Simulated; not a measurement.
# Ni3Pt: single-point calculation

- system: Ni3Pt (Pm-3m, 4 atoms in the cell)
- method: DFT r2SCAN, scalar-relativistic, plane waves, PAW, spin-polarised

The structure derives from a Materials Project entry. Figures and captions count atoms from 1; the log counts them from 0 in places.

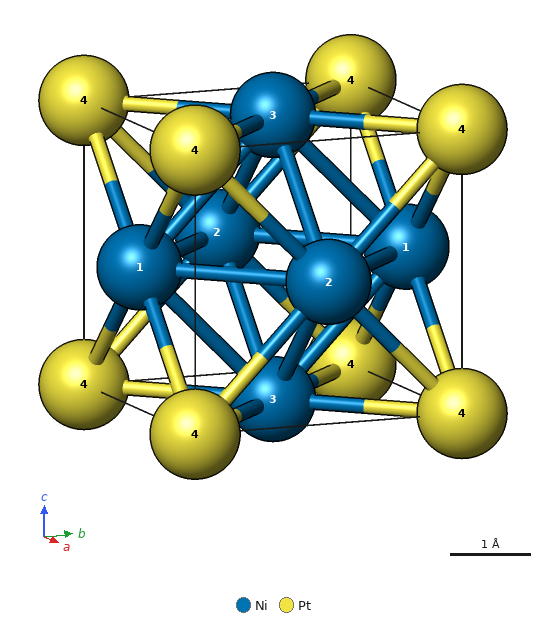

**Figure 1.** The input geometry (ball-and-stick view of the cell of the calculation, seen slightly off an axis; atoms are numbered from 1 in the order of the input). Near neighbours in the crystal (not all of them lie inside the picture): Ni has 8 Ni at 2.56 Å and 4 Pt at 2.56 Å; Pt has 12 Ni at 2.56 Å.

### The input
```yaml
crystal:
  lattice:
    - [3.62456679, 0.0, 0.0]
    - [0.0, 3.62456679, 0.0]
    - [0.0, 0.0, 3.62456679]
  atoms:
    - { symbol: Ni, position: [0.5, 0.0, 0.5], spin: 2.0 }
    - { symbol: Ni, position: [0.0, 0.5, 0.5], spin: 2.0 }
    - { symbol: Ni, position: [0.5, 0.5, 0.0], spin: 2.0 }
    - { symbol: Pt, position: [0.0, 0.0, 0.0], spin: 1.0 }
basis:
  ecutwfc: 500
kpoints:
  mp_grid: { grid: [6, 6, 6] }
hamiltonian:
  xc: r2scan
scf:
  occupations: { method: gaussian, width: 0.1 }
  lower_state_search: "off"
output:
  forces: true
  stress: true
  eigenvalues: true
  populations: true
magnetization:
  spin_polarized: true
```

Run on 1 thread of Arm Neoverse N1, 24 GiB of memory available, shared host.

Launched with:
```bash
dft run input.yaml --threads 1 --pin off --max-ram 2560MiB --backend cpu --events-out ev --progress --plain --runs-dir out
```

### The program's output
```
Engine: dft, aarch64-unknown-linux-gnu
Pseudopotentials: kind: paw
Pseudopotential: Ni, paw, valence charge 18, recommended cutoff 500 eV (meta_gga), Ni.paw
Pseudopotential: Pt, paw, valence charge 18, recommended cutoff 500 eV (meta_gga), Pt.paw
Functional definition: r2SCAN
  parameter k0 = 0.174
  parameter k1 = 0.065
  parameter a1 = 4.9479
  exchange = r2scan_x(k0 = k0, k1 = k1, a1 = a1)
  correlation = r2scan_c
Crystal: 4 atoms, lattice volume = 47.618 Å³
Basis set: ecut = 500 eV, 1213 PW (Γ), exchange–correlation on 108×108×108 points (64 copies of the dense FFT grid, shifted against one another)
Bands: 48, of which v1, the nominal top of the filled ones, is band 36 counted from 1 (35 counted from 0)
Symmetry: 48 space group operations
Space group: Pm-3m (ITA 221), of the structure as read, at distance tolerance 3.6e-5 Å
Magnetic group: BNS 221.92 (UNI 1594), of the structure as read, at distance tolerance 3.6e-5 Å
k-points: 20 of 216
Non-local potential: Ni, projectors of the file, l = 0: 3, l = 1: 2, l = 2: 3, l = 3: 1
Non-local potential: Pt, projectors of the file, l = 0: 3, l = 1: 2, l = 2: 2, l = 3: 1
PAW form: soft (Blöchl's): semilocal exchange-correlation on the pseudo side does not see the compensation charge
PAW frozen core: Ni, regenerated for the run's functional (the file was generated under x = pbe(κ = 0.804, μ = 0.2195149727645171), c = pbe(β = 0.06672455060314922))
PAW frozen core: Pt, regenerated for the run's functional (the file was generated under x = pbe(κ = 0.804, μ = 0.2195149727645171), c = pbe(β = 0.06672455060314922))
PAW one-centre angular grid: Ni, 590 points (default); XC on 160 Gauss nodes
PAW one-centre angular grid: Pt, 590 points (default); XC on 160 Gauss nodes
Initial density: superposition of atomic densities (chi_scale 0.1, normalization cell)
Starting moments: Σ|m| = 7 μB on 4 of 4 sites
Initial wavefunctions: pseudopotential atomic-orbital guess
Functional: x = r2scan, c = r2scan; τ floored in thin density (d = 2e-4 eV/Å³)
SCF iter   1: F=-30044.075154 eV  HF=-30074.891865 eV  |F-HF|=3.08e1  |Δ(HF+E_count)|=         —  Δρ=2.37e-1 (↑9.29e-2 ↓2.37e-1)  dr2=3.58e1  dr2_τ=4.18e-1  dr2_m=7.80e0  M=2.960 μB ∫|m|=3.127 μB  β_m=0.30  ethr=3.10e-3  ⟨swp⟩=6.4  Hψ=6868  notcnv=0
preconditioner: auto → Kerker (q_TF=auto, 2.923 Å⁻¹)  [metal: Δε(μ)=0.009 eV  Ē_g=12.467 eV  σ=0.100 eV  W_gap=0.05  n_scr=18 (ndim 8)  ℏωp=34.0 eV  f_vac=0.000  D(μ)=4.80/eV (n_scr^D=80)]
spin=Collinear: Kerker preconditioning applied to the charge; magnetization (m = ρ↑ − ρ↓) channel mixes plain (no charge-response kernel on spin).
SCF iter   2: F=-30071.891371 eV  HF=-30072.634849 eV  |F-HF|=7.43e-1  |Δ(HF+E_count)|=    2.26e0  Δρ=7.62e-2 (↑7.62e-2 ↓3.39e-2)  dr2=9.98e-1  dr2_τ=2.68e-1  dr2_m=1.05e0  M=3.497 μB ∫|m|=3.735 μB  β_m=0.30  ethr=3.10e-3  ⟨swp⟩=3.9  Hψ=4347  notcnv=0  defer=192  κ⁻¹=1.0e0(r=1)
SCF iter   3: F=-30072.566631 eV  HF=-30072.689385 eV  |F-HF|=1.23e-1  |Δ(HF+E_count)|=   5.45e-2  Δρ=4.96e-2 (↑3.95e-2 ↓4.96e-2)  dr2=5.60e-1  dr2_τ=7.75e-3  dr2_m=7.80e-1  M=3.296 μB ∫|m|=3.590 μB  β_m=0.30  ethr=1.39e-3  ⟨swp⟩=2.8  Hψ=3489  notcnv=0  defer=192  κ⁻¹=1.3e-2(r=2)
SCF iter   4: F=-30072.936642 eV  HF=-30072.800982 eV  |F-HF|=1.36e-1  |Δ(HF+E_count)|=   1.12e-1  Δρ=3.45e-2 (↑2.79e-2 ↓3.45e-2)  dr2=8.22e-2  dr2_τ=7.03e-3  dr2_m=4.03e-1  M=3.210 μB ∫|m|=3.556 μB  β_m=0.30  ethr=7.78e-4  ⟨swp⟩=2.0  Hψ=2158  notcnv=0  defer=192  κ⁻¹=4.1e-5(r=3)
SCF iter   5: F=-30072.949976 eV  HF=-30072.920502 eV  |F-HF|=2.95e-2  |Δ(HF+E_count)|=   1.20e-1  Δρ=2.29e-2 (↑2.29e-2 ↓2.15e-2)  dr2=8.78e-2  dr2_τ=4.62e-3  dr2_m=1.98e-1  M=3.154 μB ∫|m|=3.552 μB  β_m=0.30  ethr=1.14e-4  ⟨swp⟩=2.1  Hψ=3332  notcnv=0  defer=192  κ⁻¹=1.4e-5(r=4)
SCF iter   6: F=-30073.022009 eV  HF=-30072.963055 eV  |F-HF|=5.90e-2  |Δ(HF+E_count)|=   4.26e-2  Δρ=1.92e-2 (↑1.92e-2 ↓1.85e-2)  dr2=5.76e-3  dr2_τ=2.09e-3  dr2_m=1.54e-1  M=3.046 μB ∫|m|=3.483 μB  β_m=1.20  ethr=1.14e-4  ⟨swp⟩=2.2  Hψ=3155  notcnv=0  defer=194
Mixer restart at iter 6: flushing history
spin-set hold released at iteration 6 (site moments contracting): the magnetisation degrees of freedom join the quasi-Newton model from the next iteration; the mixer history was flushed
SCF iter   7: F=-30073.034840 eV  HF=-30072.944447 eV  |F-HF|=9.04e-2  |Δ(HF+E_count)|=   1.86e-2  Δρ=4.85e-3 (↑3.49e-3 ↓4.85e-3)  dr2=1.58e-3  dr2_τ=1.32e-4  dr2_m=6.22e-3  M=2.957 μB ∫|m|=3.523 μB  β_m=1.20  ethr=8.01e-6  ⟨swp⟩=2.1  Hψ=3366  notcnv=0  defer=194  κ⁻¹=1.0e0(r=1)
SCF iter   8: F=-30073.039263 eV  HF=-30073.003739 eV  |F-HF|=3.55e-2  |Δ(HF+E_count)|=   5.93e-2  Δρ=2.24e-3 (↑1.59e-3 ↓2.24e-3)  dr2=1.29e-3  dr2_τ=1.71e-5  dr2_m=3.42e-4  M=2.944 μB ∫|m|=3.514 μB  β_m=1.20  ethr=2.19e-6  ⟨swp⟩=2.0  Hψ=3310  notcnv=0  defer=194  κ⁻¹=6.4e-3(r=2)
SCF iter   9: F=-30073.042121 eV  HF=-30073.020561 eV  |F-HF|=2.16e-2  |Δ(HF+E_count)|=   1.68e-2  Δρ=1.87e-3 (↑1.52e-3 ↓1.87e-3)  dr2=9.38e-4  dr2_τ=1.37e-5  dr2_m=3.08e-4  M=2.932 μB ∫|m|=3.496 μB  β_m=1.20  ethr=1.79e-6  ⟨swp⟩=2.0  Hψ=3285  notcnv=0  defer=194  κ⁻¹=3.0e-4(r=3)
SCF iter  10: F=-30073.045644 eV  HF=-30073.042539 eV  |F-HF|=3.10e-3  |Δ(HF+E_count)|=   2.20e-2  Δρ=8.37e-4 (↑7.71e-4 ↓8.37e-4)  dr2=3.12e-4  dr2_τ=4.93e-6  dr2_m=3.55e-5  M=2.908 μB ∫|m|=3.449 μB  β_m=1.20  ethr=1.30e-6  ⟨swp⟩=2.2  Hψ=3357  notcnv=0  defer=194  κ⁻¹=9.8e-5(r=4)
SCF iter  11: F=-30073.046055 eV  HF=-30073.045945 eV  |F-HF|=1.10e-4  |Δ(HF+E_count)|=   3.41e-3  Δρ=3.04e-4 (↑3.04e-4 ↓2.73e-4)  dr2=1.09e-4  dr2_τ=5.81e-7  dr2_m=2.93e-6  M=2.899 μB ∫|m|=3.427 μB  β_m=1.20  ethr=4.34e-7  ⟨swp⟩=2.0  Hψ=3453  notcnv=0  defer=197  κ⁻¹=6.0e-5(r=5)
SCF iter  12: F=-30073.046054 eV  HF=-30073.045842 eV  |F-HF|=2.12e-4  |Δ(HF+E_count)|=   1.03e-4  Δρ=1.65e-4 (↑1.65e-4 ↓1.60e-4)  dr2=2.29e-5  dr2_τ=2.70e-7  dr2_m=4.53e-6  M=2.896 μB ∫|m|=3.421 μB  β_m=1.20  ethr=1.51e-7  ⟨swp⟩=2.0  Hψ=3383  notcnv=0  defer=197  κ⁻¹=3.2e-5(r=6)
SCF iter  13: F=-30073.046078 eV  HF=-30073.045911 eV  |F-HF|=1.67e-4  |Δ(HF+E_count)|=   6.86e-5  Δρ=1.68e-4 (↑1.09e-4 ↓1.68e-4)  dr2=9.64e-6  dr2_τ=1.29e-7  dr2_m=1.86e-6  M=2.897 μB ∫|m|=3.424 μB  β_m=1.20  ethr=3.18e-8  ⟨swp⟩=2.0  Hψ=3106  notcnv=0  defer=197  κ⁻¹=5.2e-6(r=7)
SCF iter  14: F=-30073.046099 eV  HF=-30073.046076 eV  |F-HF|=2.33e-5  |Δ(HF+E_count)|=   1.65e-4  Δρ=7.25e-5 (↑5.09e-5 ↓7.25e-5)  dr2=3.79e-6  dr2_τ=2.95e-8  dr2_m=1.05e-7  M=2.899 μB ∫|m|=3.428 μB  β_m=1.20  ethr=1.34e-8  ⟨swp⟩=2.0  Hψ=3171  notcnv=0  defer=197  κ⁻¹=1.9e-6(r=8)
SCF iter  15: F=-30073.046101 eV  HF=-30073.046100 eV  |F-HF|=1.35e-6  |Δ(HF+E_count)|=   2.41e-5  Δρ=2.21e-5 (↑2.15e-5 ↓2.21e-5)  dr2=7.26e-7  dr2_τ=3.79e-9  dr2_m=5.42e-9  M=2.900 μB ∫|m|=3.430 μB  β_m=1.20  ethr=5.26e-9  ⟨swp⟩=2.0  Hψ=3190  notcnv=0  defer=197  κ⁻¹=9.9e-6(r=8)
SCF iter  16: F=-30073.046102 eV  HF=-30073.046101 eV  |F-HF|=5.53e-7  |Δ(HF+E_count)|=   1.29e-6  Δρ=2.04e-5 (↑1.30e-5 ↓2.04e-5)  dr2=1.48e-7  dr2_τ=1.35e-9  dr2_m=1.91e-8  M=2.900 μB ∫|m|=3.429 μB  β_m=1.20  ethr=1.01e-9  ⟨swp⟩=2.0  Hψ=3160  notcnv=0  defer=197  κ⁻¹=1.3e-4(r=8)
SCF iter  17: F=-30073.046102 eV  HF=-30073.046102 eV  |F-HF|=2.65e-7  |Δ(HF+E_count)|=   3.57e-7  Δρ=1.28e-5 (↑1.02e-5 ↓1.28e-5)  dr2=8.55e-8  dr2_τ=5.53e-10  dr2_m=1.92e-9  M=2.900 μB ∫|m|=3.429 μB  β_m=1.20  ethr=1.39e-10  ⟨swp⟩=9.8  Hψ=9121  notcnv=0  κ⁻¹=1.7e-5(r=8)
SCF iter  18: F=-30073.046102 eV  HF=-30073.046102 eV  |F-HF|=1.65e-7  |Δ(HF+E_count)|=   1.21e-7  Δρ=9.53e-6 (↑5.28e-6 ↓9.53e-6)  dr2=3.69e-8  dr2_τ=3.39e-10  dr2_m=4.54e-9  M=2.900 μB ∫|m|=3.430 μB  β_m=1.20  ethr=1.19e-10  ⟨swp⟩=5.2  Hψ=7572  notcnv=0  κ⁻¹=2.6e-5(r=8)
SCF iter  19: F=-30073.046102 eV  HF=-30073.046102 eV  |F-HF|=5.27e-8  |Δ(HF+E_count)|=   1.30e-7  Δρ=2.81e-6 (↑2.81e-6 ↓2.18e-6)  dr2=3.02e-9  dr2_τ=4.14e-11  dr2_m=5.52e-10  M=2.900 μB ∫|m|=3.429 μB  β_m=1.20  ethr=5.12e-11  ⟨swp⟩=4.6  Hψ=6726  notcnv=0  κ⁻¹=1.5e-5(r=8)
SCF iter  20: F=-30073.046102 eV  HF=-30073.046102 eV  |F-HF|=1.58e-8  |Δ(HF+E_count)|=   4.73e-8  Δρ=1.57e-6 (↑1.57e-6 ↓1.43e-6)  dr2=1.18e-9  dr2_τ=1.51e-11  dr2_m=1.55e-10  M=2.900 μB ∫|m|=3.429 μB  ethr=4.19e-12  ⟨swp⟩=4.0  Hψ=5233  notcnv=0
SCF 1 converged in 20 iterations: F = -30073.046102 eV  dr2 = 1.18e-9
  greatest PAW one-centre occupation: 1.002 electrons in one spin orbital (limit 2), on the Ni atom at site 2 (counted from 0), in its partial waves of l = 1
```

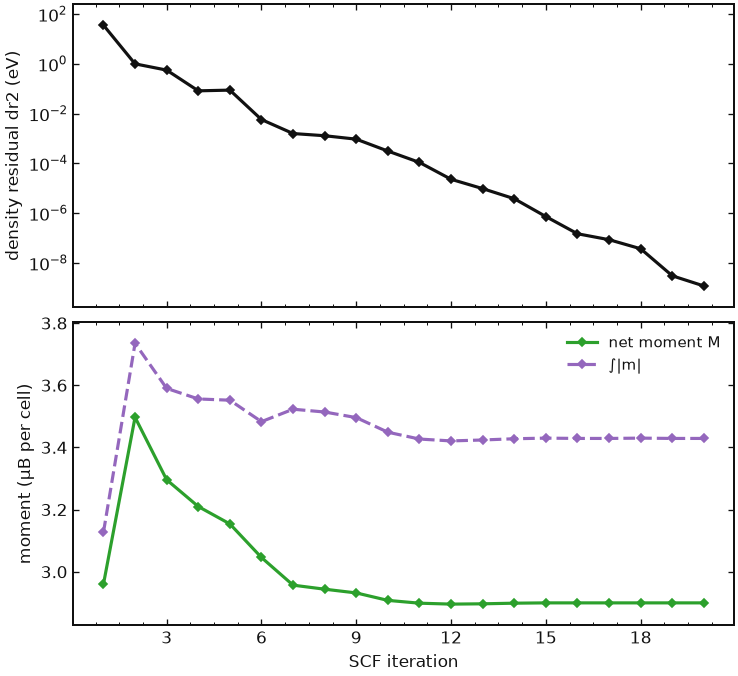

**Figure 2.** Convergence of the self-consistent field: density residual dr2 and magnetic moment against the SCF iteration. The residual falls almost steadily, with no more than small rises. The net moment goes from 3.0 to 2.9 μB per cell, with excursions between 2.9 and 3.5 on the way.

```
this state was not tested for a lower state beside it, because the mixer in use, unlike msr1, does not test its closes by its own steps (another_mixer; see scf.mixing.algorithm and scf.lower_state_search)
SCF converged after 20 iterations
Magnetization: 2.8997 μB (37.4498 up, 34.5502 down)
Absolute magnetization: 3.4333 μB (∫|ρ↑−ρ↓|, with the PAW one-centre terms)
Spin contamination: 0.0759 ħ² per cell (⟨S²⟩ above its minimum at these occupations)
Per-site moments (μB) at R_I (Å): [(0.9171729979736643, 1.0572192493799297), (0.9171729979736652, 1.0572192493799297), (0.9171729979736648, 1.0572192493799297), (0.3613061590961173, 1.0572192493799297)]
Free energy (F): -30073.046102 eV
Harris-Foulkes:  -30073.046102 eV  (|F-HF|=1.58e-8)
Internal energy: -30073.026052 eV  (E = F + TS)
E sigma→0 (E₀):  -30073.036077 eV
Entropy (-TS):   -0.020050 eV (-5.013 meV/atom)
Fermi energy:    19.782825 eV
--- Per-component energies (eV) ---
  E_band       = -1050.526115
  E_kinetic    = 1483.478773
  E_local      = -11918.441309  (includes V_loc(G=0)·N_el)
  E_nonlocal   = 2126.434975
  E_hartree    = 4941.681219
  E_xc         = -486.689650
  E_vxc        = -688.494897  (∫ρ·V_xc dr)
  E_paw        = -14415.235045  (= ΣΔE_a)
  E_vpaw       = -1984.287718  (= ΣTr[D̂ρ^β])
  E_aug_tail   = 0.000805  (compensation charges beyond the density's cutoff)
  E_vtau       = 47.420777  (kinetic-family band-sum trace: ∫τ·v_τ [+ j·A + Jᵃ·Aᵃ] dr)
  E_ewald      = -11803.124121
  E_core_change = -1.131700  (= ΣΔE_core)
  E_smearing   = -0.020050  (= −TS)
  E_closure    = 0.000000  (closes the sum)
  Σ components = -30073.046102   (vs F -30073.046102, Δ=0.00e0)
--- Forces (eV/Å), atoms counted from 1 ---
  atom   1  Ni    -0.00000000    -0.00000000     0.00000000
  atom   2  Ni     0.00000000    -0.00000000     0.00000000
  atom   3  Ni     0.00000000     0.00000000    -0.00000000
  atom   4  Pt    -0.00000000    -0.00000000    -0.00000000
  max |Σ_I F_I| component: 5.50e-29 eV/Å
--- Stress (GPa, compression-positive) ---
       -0.385356       0.000000       0.000000
       -0.000000      -0.385356       0.000000
        0.000000       0.000000      -0.385356
  P = ⅓ Tr σ = -0.3854 GPa (-3.854 kbar)
--- Band table (eV; the first three rows and the last of 40) ---
  k-point 0 ↑: bands = ["-88.0236", "-88.0013", "-88.0013", "-80.9894", "-46.9742", "-46.9742", "-46.9742", "-46.9330", "-46.9330", "-46.9330", "-46.8348", "-46.8348", "-46.8348", "-34.6435", "-34.6435", "-34.6435", "9.8826", "13.3762", "13.3762", "14.2013", "14.2013", "14.2013", "14.8961", "16.6352", "16.6352", "16.6352", "18.0047", "18.0047", "18.5401", "18.5401", "18.5401", "18.5836", "19.1145", "19.1145", "19.4253", "19.4253", "19.4253", "22.0241", "22.0241", "22.0241", "28.1054", "30.4051", "30.4051", "32.7714", "32.7714", "32.7714", "35.3069", "35.3069"]
  k-point 1 ↑: bands = ["-88.0223", "-88.0026", "-88.0013", "-80.9894", "-46.9706", "-46.9706", "-46.9690", "-46.9341", "-46.9341", "-46.9333", "-46.8403", "-46.8372", "-46.8372", "-34.6470", "-34.6438", "-34.6438", "10.2631", "13.5491", "13.5795", "14.3102", "14.3518", "14.3518", "15.0133", "16.5021", "16.7393", "16.7393", "17.8792", "18.0508", "18.0680", "18.0680", "18.4671", "18.5404", "18.8099", "18.8099", "18.8829", "18.9801", "19.4146", "20.5010", "23.1925", "23.1925", "28.7252", "30.0930", "31.7699", "32.4739", "32.4739", "32.5575", "33.8836", "34.9172"]
  k-point 2 ↑: bands = ["-88.0189", "-88.0060", "-88.0013", "-80.9893", "-46.9618", "-46.9618", "-46.9568", "-46.9377", "-46.9377", "-46.9338", "-46.8529", "-46.8422", "-46.8422", "-34.6540", "-34.6443", "-34.6443", "11.3031", "13.8480", "13.9488", "14.5808", "14.7822", "14.7822", "15.3602", "16.1819", "16.9190", "16.9190", "17.0758", "17.0758", "17.5524", "18.0924", "18.1128", "18.1531", "18.1531", "18.1921", "18.4705", "18.5410", "18.7422", "19.3949", "25.3321", "25.3321", "29.0882", "29.5037", "30.4676", "30.4676", "31.4864", "32.3010", "35.7057", "36.3056"]
  k-point 19 ↓: bands = ["-86.4797", "-86.4797", "-86.4797", "-80.7094", "-45.5102", "-45.4675", "-45.4675", "-45.4675", "-45.3669", "-45.3669", "-45.3669", "-45.3638", "-45.3638", "-34.2949", "-34.2949", "-34.2949", "13.6977", "13.6977", "13.6977", "14.8906", "16.7062", "16.7062", "17.6810", "17.6810", "17.6810", "17.8518", "17.8518", "17.8518", "18.8670", "19.2647", "19.2647", "19.2647", "19.8513", "19.8513", "19.8513", "20.1203", "20.1203", "20.1203", "20.3553", "20.3553", "25.1221", "26.9462", "26.9462", "26.9462", "39.4226", "39.4226", "39.4226", "40.1126"]
--- Löwdin populations: 4 sites ---
  site symbol       q [e]    m [muB]
     0     Ni     17.6810     0.8864
     1     Ni     17.6810     0.8864
     2     Ni     17.6810     0.8864
     3     Pt     18.1484     0.4057
  spilling = 0.011233 (of n_electrons = 72.000000)
```

### File populations.tsv
```
# site	symbol	l	j	q_up	q_dn
# orbitals = lowdin
# n_electrons = 72.000000
# spilling = 0.011233
0	Ni	0_3S	-	0.997996	0.998104
0	Ni	0_4S	-	0.446195	0.462502
0	Ni	1_3P	-	2.999374	2.999320
0	Ni	2_3D	-	4.840132	3.937333
1	Ni	0_3S	-	0.997996	0.998104
1	Ni	0_4S	-	0.446195	0.462502
1	Ni	1_3P	-	2.999374	2.999320
1	Ni	2_3D	-	4.840132	3.937333
2	Ni	0_3S	-	0.997996	0.998104
2	Ni	0_4S	-	0.446195	0.462502
2	Ni	1_3P	-	2.999374	2.999320
2	Ni	2_3D	-	4.840132	3.937333
3	Pt	0_5S	-	0.991325	0.991318
3	Pt	0_6S	-	0.547376	0.565347
3	Pt	1_5P	-	2.997461	2.997473
3	Pt	2_5D	-	4.740868	4.317217
```

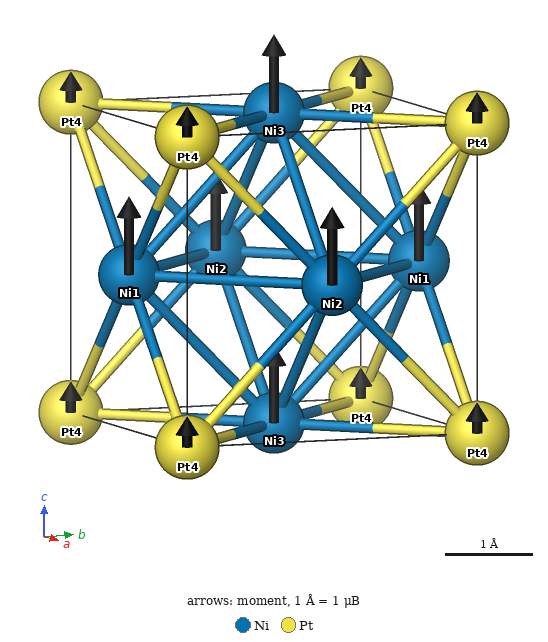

**Figure 3.** Magnetic moments of the sites as black arrows (ball-and-stick view of the cell of the calculation, seen slightly off an axis; atoms are numbered from 1 in the order of the input); small moments hardly show. The run is collinear, so the axis drawn is arbitrary. Site moments: all 3 Ni atoms (0.92 μB); Pt4 (0.36 μB). They are counted near the atoms and needn't add up to the moment of the cell.

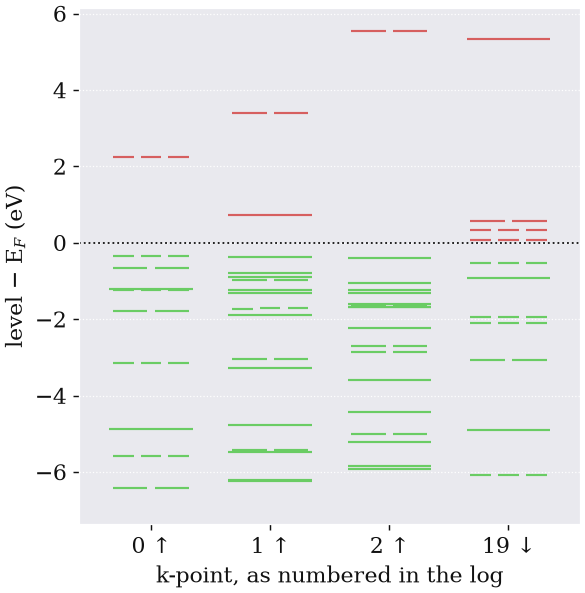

**Figure 4.** Kohn–Sham levels near the Fermi level (dotted) at the few k-points that the log prints; levels within 0.02 eV of each other stand side by side. The system is metallic on the full mesh.

### Results in brief

```tsv
quantity	value
outcome	converged
space group (tolerance 0.01 Å)	Pm-3m (221)
electrons treated	72
free energy	−30073.0461 eV
Fermi energy	19.783 eV
gap on the k-point mesh	none (metallic)
net moment of the cell	2.90 μB
integrated absolute moment	3.43 μB
pressure	−0.39 GPa
largest force (length of the vector)	under 0.001 eV/Å
wall time	54 s
peak memory	0.46 GiB
```

### Notes

The electronic state found may not be the lowest one. Warnings of the run: the state was not tested for a lower one. Spin–orbit coupling is left out, which matters for Pt.
